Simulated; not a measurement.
# Rb_B in BP (F-43m), charge 0

Wanted: the geometry of Rb_B at charge 0 in BP (F-43m), and the states that it brings. We take a cell of 54 host atoms with 1 B taken out and 1 Rb put in.

Method: plane-wave PAW DFT, r2SCAN; relaxation and single points of a defect supercell.

## Step 1: Set-up

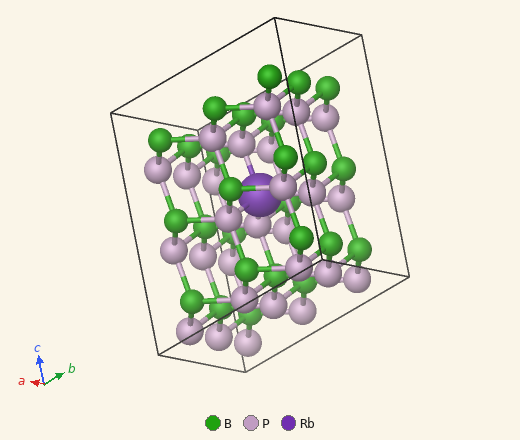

The cell as given, slightly off an axis (boron green, phosphorus pink, rubidium purple).

The cell holds 54 atoms: 26 B, 27 P and 1 Rb. Its edges and angles: a = 9.623 Å, b = 9.623 Å, c = 9.623 Å, α = 60.0°, β = 60.0°, γ = 60.0°. It derives from BP (space group F-43m). Nearest the centre at fractional (0.667, 0.333, 0.667): Rb47 at 0.00 Å, P22 at 1.96 Å, P40 at 1.96 Å, P24 at 1.96 Å, P28 at 1.96 Å, B41 at 3.21 Å, B35 at 3.21 Å, B29 at 3.21 Å.

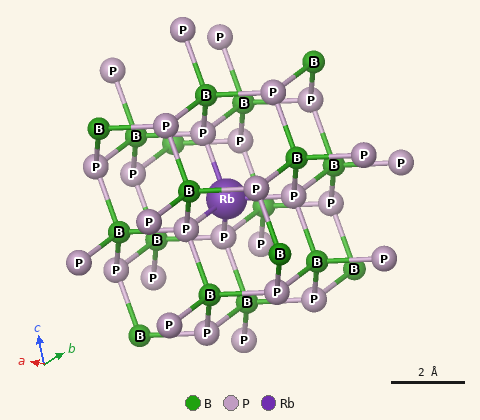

The atoms within 5 Å of the centre.

As a file:

```xyz
54
Lattice="0.0000 6.8046 6.8046 6.8046 0.0000 6.8046 6.8046 6.8046 0.0000" Properties=species:S:1:pos:R:3 pbc="T T T"
B     0.0000    0.0000    0.0000
P     3.4023    3.4023    3.4023
B     2.2682    2.2682    0.0000
P     5.6705    5.6705    3.4023
B     4.5364    4.5364    0.0000
P     7.9386    7.9386    3.4023
B     2.2682    0.0000    2.2682
P     5.6705    3.4023    5.6705
B     4.5364    2.2682    2.2682
P     7.9386    5.6705    5.6705
B     6.8046    4.5364    2.2682
P    10.2068    7.9386    5.6705
B     4.5364    0.0000    4.5364
P     7.9386    3.4023    7.9386
B     6.8046    2.2682    4.5364
P    10.2068    5.6705    7.9386
B     9.0727    4.5364    4.5364
P    12.4750    7.9386    7.9386
B     0.0000    2.2682    2.2682
P     3.4023    5.6705    5.6705
B     2.2682    4.5364    2.2682
P     5.6705    7.9386    5.6705
B     4.5364    6.8046    2.2682
P     7.9386   10.2068    5.6705
B     2.2682    2.2682    4.5364
P     5.6705    5.6705    7.9386
B     4.5364    4.5364    4.5364
P     7.9386    7.9386    7.9386
B     6.8046    6.8046    4.5364
P    10.2068   10.2068    7.9386
B     4.5364    2.2682    6.8046
P     7.9386    5.6705   10.2068
B     6.8046    4.5364    6.8046
P    10.2068    7.9386   10.2068
B     9.0727    6.8046    6.8046
P    12.4750   10.2068   10.2068
B     0.0000    4.5364    4.5364
P     3.4023    7.9386    7.9386
B     2.2682    6.8046    4.5364
P     5.6705   10.2068    7.9386
B     4.5364    9.0727    4.5364
P     7.9386   12.4750    7.9386
B     2.2682    4.5364    6.8046
P     5.6705    7.9386   10.2068
B     4.5364    6.8046    6.8046
P     7.9386   10.2068   10.2068
Rb    6.8046    9.0727    6.8046
P    10.2068   12.4750   10.2068
B     4.5364    4.5364    9.0727
P     7.9386    7.9386   12.4750
B     6.8046    6.8046    9.0727
P    10.2068   10.2068   12.4750
B     9.0727    9.0727    9.0727
P    12.4750   12.4750   12.4750
```

Screening for the image-charge correction: ε∞ = 9.31, ε0 = 9.42, computed on the host (DFPT, PBEsol, on the r2SCAN cell), and a cell off the functional's own equilibrium shifts the ionic part.

The cell's shortest repeat is 9.6 Å.

## Step 2: Relaxing the atoms, r2SCAN

Random displacements of about 0.05 Å break the site symmetry at the start, so that the relaxation can reach a distorted minimum if there is one. Forces are taken on a 2×2×2 shifted mesh.

Input file q0.relax/input.yaml:

```yaml
crystal:
  lattice:
    - [0.0, 2.26818541, 2.26818541]
    - [2.26818541, 0.0, 2.26818541]
    - [2.26818541, 2.26818541, 0.0]
  atoms:
    - { symbol: B, position: [0.0, 0.0, 0.0] }
    - { symbol: P, position: [0.75, 0.75, 0.75] }
  supercell: [3, 3, 3]
  defects: [{ substitution: { at: 46, symbol: Rb } }]
basis:
  ecutwfc: 500
  xc_grid: 2
hamiltonian:
  xc: r2scan
  pseudopotentials: { kind: paw, paw: { folder: soft_1 } }
kpoints:
  mp_grid: { grid: [2, 2, 2], shift: [0.5, 0.5, 0.5] }
scf:
  occupations: { method: fixed }
  max_iter: 60
output:
  forces: true
  charged_corrections: { epsilon: 9.31, static_epsilon: 9.42 }
relax:
  f_tol: 0.02
  max_steps: 80
  random_displacement: { amplitude: 0.05, seed: 2129 }
checkpoint:
  write: "../q0.relax.run"
  compress: false
  write_wavefunctions: true
  write_every: 100000
```

Command:

```console
$ dft run input.yaml --threads 4 --pin off --max-ram 7536MiB --backend cpu --events-out ev --progress --plain --runs-dir out
```

Numbers of over 12 decimals in the logs are rounded to 6 here.

Output:

```text
[... repeated set-up lines and file paths are left out, and long positions are rounded to six places ...]
Engine: dft, aarch64-unknown-linux-gnu
Pseudopotentials: kind: paw
Pseudopotential: B, paw, valence charge 3, recommended cutoff 500 eV (meta_gga), soft_1/B.paw
Pseudopotential: P, paw, valence charge 5, recommended cutoff 500 eV (meta_gga), soft_1/P.paw
Pseudopotential: Rb, paw, valence charge 9, recommended cutoff 500 eV (meta_gga), soft_1/Rb.paw
Functional definition: r2SCAN
  parameter k0 = 0.174
  parameter k1 = 0.065
  parameter a1 = 4.9479
  exchange = r2scan_x(k0 = k0, k1 = k1, a1 = a1)
  correlation = r2scan_c
Crystal: 54 atoms, lattice volume = 630.129 Å³
Basis set: ecut = 500 eV, 16049 PW (Γ), exchange–correlation on 144×144×144 points (8 copies of the dense FFT grid, shifted against one another)
Bands: 165, of which v1, the nominal top of the filled ones, is band 111 counted from 1 (110 counted from 0)
Symmetry: 1 space group operations
k-points: 4 of 8 (time reversal used)
Non-local potential: B, projectors of the file, l = 0: 2, l = 1: 2, l = 2: 1
Non-local potential: P, projectors of the file, l = 0: 2, l = 1: 2, l = 2: 1
Non-local potential: Rb, projectors of the file, l = 0: 3, l = 1: 2, l = 2: 2
PAW form: soft (Blöchl's): semilocal exchange-correlation on the pseudo side does not see the compensation charge
PAW frozen core: B, regenerated for the run's functional (the file was generated under x = pbe(κ = 0.804, μ = 0.219515), c = pbe(β = 0.066725))
PAW frozen core: P, regenerated for the run's functional (the file was generated under x = pbe(κ = 0.804, μ = 0.219515), c = pbe(β = 0.066725))
PAW frozen core: Rb, regenerated for the run's functional (the file was generated under x = pbe(κ = 0.804, μ = 0.219515), c = pbe(β = 0.066725))
PAW one-centre angular grid: B, 302 points (default); XC on 223 of its mesh's 2233 points in the sphere
PAW one-centre angular grid: P, 302 points (default); XC on 160 Gauss nodes
PAW one-centre angular grid: Rb, 302 points (default); XC on 160 Gauss nodes
Initial density: superposition of atomic densities (chi_scale 0.1, normalization cell, long waves kept (reshape's long-wave potential 0.07 eV rms))
Initial wavefunctions: pseudopotential atomic-orbital guess
Functional: x = r2scan, c = r2scan; τ floored in thin density (d = 2e-4 eV/Å³)
SCF iter   1: F=—  HF=-27857.280354 eV  |F-HF|=—  |Δ(HF+E_count)|=         —  Δρ=8.49e-2  dr2=6.62e1  dr2_τ=5.71e0  ethr=3.10e-3  ⟨swp⟩=6.0  Hψ=2697  notcnv=0  defer=204
preconditioner: auto → Resta (q_TF=auto, 2.293 Å⁻¹)  ε∞=4.5  [insulator: Δε(μ)=0.067 eV  Ē_g=11.729 eV  n_scr=136 (ndim 8)  ℏωp=21.9 eV  f_vac=0.000  ε∞_Penn≈4.5]
SCF iter   2: F=—  HF=-27845.718037 eV  |F-HF|=—  |Δ(HF+E_count)|=    1.16e1  Δρ=4.28e-2  dr2=1.12e1  dr2_τ=3.53e-1  ethr=3.10e-3  ⟨swp⟩=4.0  Hψ=1197  notcnv=0  defer=207
SCF iter   3: F=—  HF=-27844.889829 eV  |F-HF|=—  |Δ(HF+E_count)|=   8.28e-1  Δρ=1.45e-2  dr2=2.11e0  dr2_τ=1.07e-1  ethr=3.10e-3  ⟨swp⟩=4.0  Hψ=1152  notcnv=0  defer=207
SCF iter   4: F=—  HF=-27844.811985 eV  |F-HF|=—  |Δ(HF+E_count)|=   7.78e-2  Δρ=7.28e-3  dr2=7.62e-1  dr2_τ=2.45e-2  ethr=9.52e-4  ⟨swp⟩=4.0  Hψ=930  notcnv=0  defer=207
SCF iter   5: F=—  HF=-27844.743525 eV  |F-HF|=—  |Δ(HF+E_count)|=   6.85e-2  Δρ=2.14e-3  dr2=4.33e-2  dr2_τ=3.02e-3  ethr=3.43e-4  ⟨swp⟩=3.0  Hψ=722  notcnv=0  defer=208
SCF iter   6: F=—  HF=-27844.746488 eV  |F-HF|=—  |Δ(HF+E_count)|=   2.96e-3  Δρ=8.43e-4  dr2=3.91e-3  dr2_τ=2.45e-4  ethr=1.95e-5  ⟨swp⟩=4.0  Hψ=1109  notcnv=0  defer=208
SCF iter   7: F=—  HF=-27844.747677 eV  |F-HF|=—  |Δ(HF+E_count)|=   1.19e-3  Δρ=4.64e-4  dr2=2.60e-3  dr2_τ=8.95e-5  ethr=1.76e-6  ⟨swp⟩=2.2  Hψ=1068  notcnv=0  defer=208
SCF iter   8: F=—  HF=-27844.747547 eV  |F-HF|=—  |Δ(HF+E_count)|=   1.30e-4  Δρ=1.23e-4  dr2=1.42e-4  dr2_τ=6.29e-6  ethr=1.17e-6  ⟨swp⟩=2.5  Hψ=783  notcnv=0  defer=208
SCF iter   9: F=—  HF=-27844.747554 eV  |F-HF|=—  |Δ(HF+E_count)|=   6.43e-6  Δρ=4.89e-5  dr2=2.35e-5  dr2_τ=9.73e-7  ethr=6.41e-8  ⟨swp⟩=2.5  Hψ=903  notcnv=0  defer=208
SCF iter  10: F=-27844.747554 eV  HF=-27844.747553 eV  |F-HF|=1.56e-7  |Δ(HF+E_count)|=   4.37e-7  Δρ=1.14e-5  dr2=6.17e-7  dr2_τ=4.54e-8  ethr=4.50e-9  ⟨swp⟩=5.8  Hψ=2025  notcnv=0
SCF 1 converged in 10 iterations: F = -27844.747554 eV  dr2 = 6.17e-7
  greatest PAW one-centre occupation: 0.979 electrons in one spin orbital (limit 2), on the Rb atom at site 46 (counted from 0), in its partial waves of l = 0
relax step   1: F+E_penalty+E_count = -27844.74755363 eV  Δ(F+E_penalty+E_count) = +0.000e0 eV  max|allowed force component| = 9.514e0 eV/Å  Δτ_max = 0.0000 Å  (10 SCF iters, dr2 threshold 1.00e-5 eV, accepted)
[... the SCF cycles and remarks between the steps are left out from here to the last step ...]
relax step   2: F+E_penalty+E_count = -27853.93318977 eV  Δ(F+E_penalty+E_count) = -9.186e0 eV  max|allowed force component| = 5.797e0 eV/Å  Δτ_max = 0.1949 Å  (6 SCF iters, dr2 threshold 1.00e-4 eV, accepted)
relax step   3: F+E_penalty+E_count = -27858.38594397 eV  Δ(F+E_penalty+E_count) = -4.453e0 eV  max|allowed force component| = 3.284e0 eV/Å  Δτ_max = 0.1948 Å  (5 SCF iters, dr2 threshold 1.00e-4 eV, accepted)
relax step   4: F+E_penalty+E_count = -27860.40685572 eV  Δ(F+E_penalty+E_count) = -2.021e0 eV  max|allowed force component| = 1.705e0 eV/Å  Δτ_max = 0.1948 Å  (6 SCF iters, dr2 threshold 1.00e-4 eV, accepted)
relax step   5: F+E_penalty+E_count = -27861.16544684 eV  Δ(F+E_penalty+E_count) = -7.586e-1 eV  max|allowed force component| = 6.961e-1 eV/Å  Δτ_max = 0.1951 Å  (10 SCF iters, dr2 threshold 1.00e-4 eV, accepted)
relax step   6: F+E_penalty+E_count = -27861.32708465 eV  Δ(F+E_penalty+E_count) = -1.616e-1 eV  max|allowed force component| = 5.258e-1 eV/Å  Δτ_max = 0.2000 Å  (7 SCF iters, dr2 threshold 8.07e-5 eV, accepted)
relax step   7: F+E_penalty+E_count = -27861.38574412 eV  Δ(F+E_penalty+E_count) = -5.866e-2 eV  max|allowed force component| = 4.809e-1 eV/Å  Δτ_max = 0.1766 Å  (6 SCF iters, dr2 threshold 4.61e-5 eV, accepted)
relax step   8: F+E_penalty+E_count = -27861.39606736 eV  Δ(F+E_penalty+E_count) = -1.032e-2 eV  max|allowed force component| = 4.722e-1 eV/Å  Δτ_max = 0.1105 Å  (5 SCF iters, dr2 threshold 1.00e-4 eV, accepted)
relax step   9: F+E_penalty+E_count = -27861.42027218 eV  Δ(F+E_penalty+E_count) = -2.420e-2 eV  max|allowed force component| = 2.011e-1 eV/Å  Δτ_max = 0.1035 Å  (6 SCF iters, dr2 threshold 1.00e-4 eV, accepted)
relax step  10: F+E_penalty+E_count = -27861.42620925 eV  Δ(F+E_penalty+E_count) = -5.937e-3 eV  max|allowed force component| = 2.053e-1 eV/Å  Δτ_max = 0.0482 Å  (6 SCF iters, dr2 threshold 7.34e-6 eV, accepted)
relax step  11: F+E_penalty+E_count = -27861.42819041 eV  Δ(F+E_penalty+E_count) = -1.981e-3 eV  max|allowed force component| = 1.101e-1 eV/Å  Δτ_max = 0.1049 Å  (6 SCF iters, dr2 threshold 7.65e-6 eV, accepted)
relax step  12: F+E_penalty+E_count = -27861.43911329 eV  Δ(F+E_penalty+E_count) = -1.092e-2 eV  max|allowed force component| = 7.138e-2 eV/Å  Δτ_max = 0.0840 Å  (6 SCF iters, dr2 threshold 3.48e-6 eV, accepted)
relax step  13: F+E_penalty+E_count = -27861.44013024 eV  Δ(F+E_penalty+E_count) = -1.017e-3 eV  max|allowed force component| = 6.629e-2 eV/Å  Δτ_max = 0.0269 Å  (6 SCF iters, dr2 threshold 1.46e-6 eV, accepted)
relax step  14: F+E_penalty+E_count = -27861.44085235 eV  Δ(F+E_penalty+E_count) = -7.221e-4 eV  max|allowed force component| = 2.811e-2 eV/Å  Δτ_max = 0.0121 Å  (5 SCF iters, dr2 threshold 1.85e-6 eV, accepted)
SCF iter   1: F=—  HF=-27861.440970 eV  |F-HF|=—  |Δ(HF+E_count)|=         —  Δρ=1.24e-4  dr2=1.99e-4  dr2_τ=3.43e-4  ethr=1.36e-6  ⟨swp⟩=4.8  Hψ=1315  notcnv=0  defer=208
SCF iter   2: F=—  HF=-27861.441184 eV  |F-HF|=—  |Δ(HF+E_count)|=   2.14e-4  Δρ=6.19e-5  dr2=2.95e-5  dr2_τ=6.01e-7  ethr=8.95e-8  ⟨swp⟩=2.2  Hψ=1137  notcnv=0  defer=207
SCF iter   3: F=—  HF=-27861.440956 eV  |F-HF|=—  |Δ(HF+E_count)|=   2.28e-4  Δρ=1.61e-5  dr2=2.17e-6  dr2_τ=6.21e-8  ethr=1.33e-8  ⟨swp⟩=2.8  Hψ=839  notcnv=0  defer=207
SCF iter   4: F=—  HF=-27861.440956 eV  |F-HF|=—  |Δ(HF+E_count)|=   1.56e-7  Δρ=8.11e-6  dr2=1.08e-6  dr2_τ=2.16e-8  ethr=9.79e-10  ⟨swp⟩=3.8  Hψ=1042  notcnv=0  defer=207
SCF iter   5: F=-27861.440956 eV  HF=-27861.440956 eV  |F-HF|=2.32e-9  |Δ(HF+E_count)|=   7.39e-8  Δρ=1.98e-6  dr2=2.43e-8  dr2_τ=1.25e-9  ethr=4.50e-11  ⟨swp⟩=3.8  Hψ=2382  notcnv=0
SCF 15 converged in 5 iterations: F = -27861.440956 eV  dr2 = 2.43e-8
relax step  15: F+E_penalty+E_count = -27861.44095579 eV  Δ(F+E_penalty+E_count) = -1.034e-4 eV  max|allowed force component| = 1.783e-2 eV/Å  Δτ_max = 0.0051 Å  (5 SCF iters, accepted)
NSCF: frozen V_eff on 4 k-points
the band table was solved once a step of the walk had ended and its energy, with any forces and stress, was formed, with the checks that follow a solve (3990 applications of the Hamiltonian). They found nothing against the state; [...]
iter 1 solved again at ethr=1.10e-11 eV; its pass at ethr=3.10e-3 eV (dr2=2.43e-8 eV) is discarded
SCF iter   1: F=—  HF=-27861.440956 eV  |F-HF|=—  |Δ(HF+E_count)|=         —  Δρ=1.98e-6  dr2=2.43e-8  dr2_τ=1.25e-9  ethr=1.10e-11  ⟨swp⟩=1.0  Hψ=1836  notcnv=0
SCF iter   2: F=-27861.440956 eV  HF=-27861.440956 eV  |F-HF|=2.72e-9  |Δ(HF+E_count)|=   4.82e-9  Δρ=1.20e-6  dr2=7.74e-9  dr2_τ=1.96e-10  ethr=1.10e-11  ⟨swp⟩=4.0  Hψ=1574  notcnv=0
SCF 16 converged in 2 iterations: F = -27861.440956 eV  dr2 = 7.74e-9
NSCF: frozen V_eff on 4 k-points
the band table was solved once a step of the walk had ended and its energy, with any forces and stress, was formed, with the checks that follow a solve (2459 applications of the Hamiltonian). They found nothing against the state; [...]
SCF converged after 2 iterations
Free energy (F): -27861.440956 eV
Harris-Foulkes:  -27861.440956 eV  (|F-HF|=2.72e-9)
Internal energy: -27861.440956 eV  (E = F + TS)
E sigma→0 (E₀):  -27861.440956 eV
Fermi energy:    10.214992 eV
--- Per-component energies (eV) ---
  E_band       = 537.309260
  E_kinetic    = 3429.528569
  E_local      = -2003.367736  (includes V_loc(G=0)·N_el)
  E_nonlocal   = 1235.183057
  E_hartree    = 557.148534
  E_xc         = -2839.097881
  E_vxc        = -3061.269779  (∫ρ·V_xc dr)
  E_paw        = -19993.505396  (= ΣΔE_a)
  E_vpaw       = -317.064032  (= ΣTr[D̂ρ^β])
  E_aug_tail   = -0.000002  (compensation charges beyond the density's cutoff)
  E_vtau       = 140.001893  (kinetic-family band-sum trace: ∫τ·v_τ [+ j·A + Jᵃ·Aᵃ] dr)
  E_ewald      = -8244.250934
  E_core_change = -3.079166  (= ΣΔE_core)
  E_smearing   = -0.000000  (= −TS)
  E_closure    = 0.000000  (closes the sum)
  Σ components = -27861.440956   (vs F -27861.440956, Δ=0.00e0)
--- Forces (eV/Å), atoms counted from 1 ---
  atom   1  B     -0.00001310     0.00066199     0.00029332
  atom   2  P     -0.00010058    -0.00193790     0.00346101
  [... 19 atoms left out ...]
  atom  22  P      0.00312680     0.00040832     0.00100622
  [... 1 atom left out ...]
  atom  24  P      0.00271002    -0.00054061    -0.00384302
  atom  25  B     -0.00179255    -0.00176896     0.00000595
  [... 2 atoms left out ...]
  atom  28  P      0.00424685    -0.00560907    -0.00042473
  atom  29  B      0.00501303     0.00497328     0.00519625
  [... 5 atoms left out ...]
  atom  35  B     -0.00317015     0.00390443    -0.00271753
  [... 4 atoms left out ...]
  atom  40  P     -0.01344712     0.01056228     0.01008838
  atom  41  B     -0.00073826    -0.00072701     0.00032721
  [... 3 atoms left out ...]
  atom  45  B     -0.00084599     0.00169372    -0.00081512
  [... 1 atom left out ...]
  atom  47  Rb     0.00999815    -0.01793928    -0.01557946
  [... 7 atoms left out ...]
  max |Σ_I F_I| component: 3.69e-3 eV/Å
--- Band table (eV) ---
  k-point 0: bands = ["-17.7633", "-6.8113", "-5.8868", "-5.4738", [... 157 left out ...] "15.8547", "16.5101", "16.5525", "16.6615"]
  k-point 1: bands = ["-17.7633", "-6.5661", "-6.1433", "-5.8060", [... 157 left out ...] "15.9181", "15.9744", "16.0486", "16.0624"]
  [... further k-points left out ...]
--- Relaxed structure (15 steps of the walk, 15 accepted, 0 SCFs on fresh bases) ---
  F+E_penalty+E_count = -27861.44095579 eV   max|allowed force component| = 1.783e-2 eV/Å
  atoms:
    - { symbol: B, position: [0.003356, -0.001535, -0.000216] }
    - { symbol: P, position: [0.247008, 0.249842, 0.253029] }
    [... 19 atoms left out ...]
    - { symbol: P, position: [0.559062, 0.211156, 0.544161] }
    [... 1 atom left out ...]
    - { symbol: P, position: [0.566124, 0.216318, 1.001982] }
    - { symbol: B, position: [0.332655, 0.329625, 0.007805] }
    [... 2 atoms left out ...]
    - { symbol: P, position: [0.562364, 0.676730, 0.547095] }
    - { symbol: B, position: [0.329633, 0.330141, 0.663510] }
    [... 5 atoms left out ...]
    - { symbol: B, position: [0.330655, 0.675125, 0.663552] }
    [... 4 atoms left out ...]
    - { symbol: P, position: [0.934985, 0.243882, 0.577157] }
    - { symbol: B, position: [0.674107, -0.008073, 0.668992] }
    [... 3 atoms left out ...]
    - { symbol: B, position: [0.675188, 0.335076, 0.325141] }
    [... 1 atom left out ...]
    - { symbol: Rb, position: [0.588720, 0.358836, 0.685656] }
    [... 7 atoms left out ...]
```

The job ended after 6.1 min (4 threads of Arm Neoverse V1, shared host; peak memory 3 GiB; 24 min of CPU time).

Relaxation path:

| step | energy less that of the first step (eV) | largest force component (eV/Å) |
| --- | --- | --- |
| 1 | 0.0000 | 9.5139 |
| 2 | -9.1856 | 5.7966 |
| 3 | -13.6384 | 3.2845 |
| 4 | -15.6593 | 1.7052 |
| 5 | -16.4179 | 0.6961 |
| 6 | -16.5795 | 0.5258 |
| 7 | -16.6382 | 0.4809 |
| 8 | -16.6485 | 0.4722 |
| 9 | -16.6727 | 0.2011 |
| 10 | -16.6787 | 0.2053 |
| 11 | -16.6806 | 0.1101 |
| 12 | -16.6916 | 0.0714 |
| 13 | -16.6926 | 0.0663 |
| 14 | -16.6933 | 0.0281 |
| 15 | -16.6934 | 0.0178 |

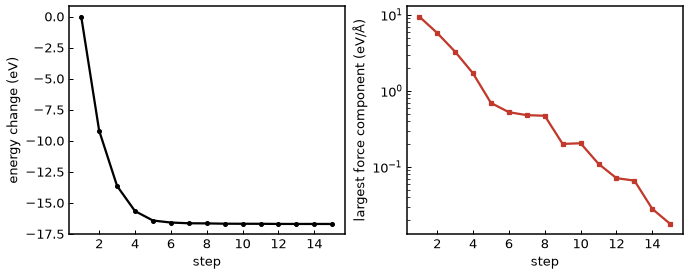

Energy and largest force along the relaxation.

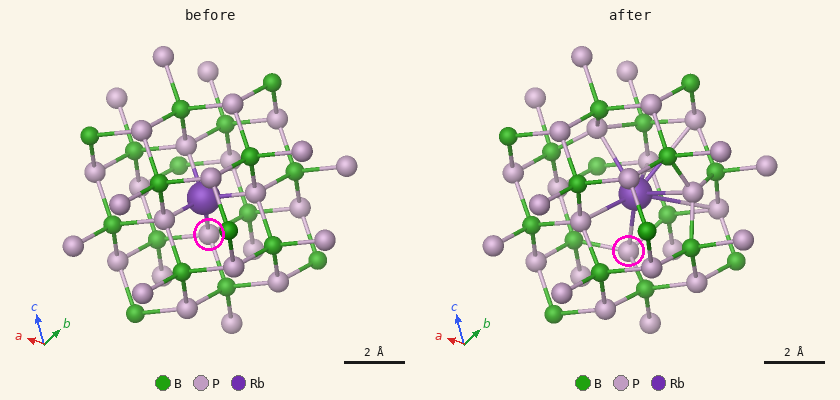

Before and after: the atoms that start within 5 Å of the centre. P22, which moves most, is ringed if it is among them.

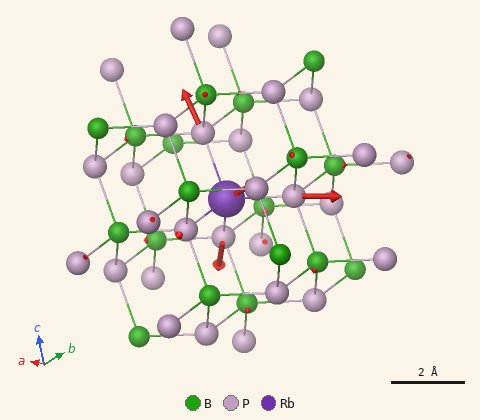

Displacements in the relaxation from the typed sites near the centre, exaggerated, the mean shift taken out; the longest in the cell stands for 0.81 Å.

The atoms that moved most (Å, from the sites as typed, ahead of the random displacement, the mean shift of all atoms taken out):

| atom | dx | dy | dz | length |
| --- | --- | --- | --- | --- |
| P22 | -0.527 | -0.437 | -0.430 | 0.808 |
| P28 | 0.393 | -0.394 | 0.492 | 0.743 |
| P24 | 0.356 | 0.458 | -0.347 | 0.676 |
| Rb47 | 0.307 | -0.406 | -0.357 | 0.622 |
| P40 | -0.079 | 0.078 | 0.083 | 0.138 |
| B29 | -0.039 | -0.052 | -0.047 | 0.080 |
| B45 | -0.040 | -0.003 | 0.069 | 0.080 |
| B51 | -0.065 | 0.005 | 0.041 | 0.077 |

The largest force component ends at 0.0178 eV/Å, within the tolerance of 0.02 eV/Å. The energy fell by 16.69 eV, counted from the randomly displaced start.

Neighbours of Rb47 at the end:

| atom | distance (Å) |
| --- | --- |
| P24 | 2.580 |
| P28 | 2.585 |
| P22 | 2.585 |
| P40 | 2.722 |
| B29 | 2.760 |
| B35 | 2.793 |
| B25 | 2.818 |
| P10 | 3.180 |
| P6 | 3.208 |
| B45 | 3.240 |
| P12 | 3.240 |

(Continued in part 2 of 2.)

[Logs are printed without paths, hosts, clocks, repeated set-up lines and the standing remarks that a program may print on its own settings, such as how far it seeks lower states.]

[Hosts, paths, dates, database ids (printed as entryN), source tags and the programs' standing remarks are cut or masked in the printed files.]

[A defect's name tells the site on which it was built; relaxed atoms can leave that site.]

[For some hosts the program warned that the k-mesh of the response run may be too coarse for force constants and the static dielectric constant; such warnings are not shown here.]
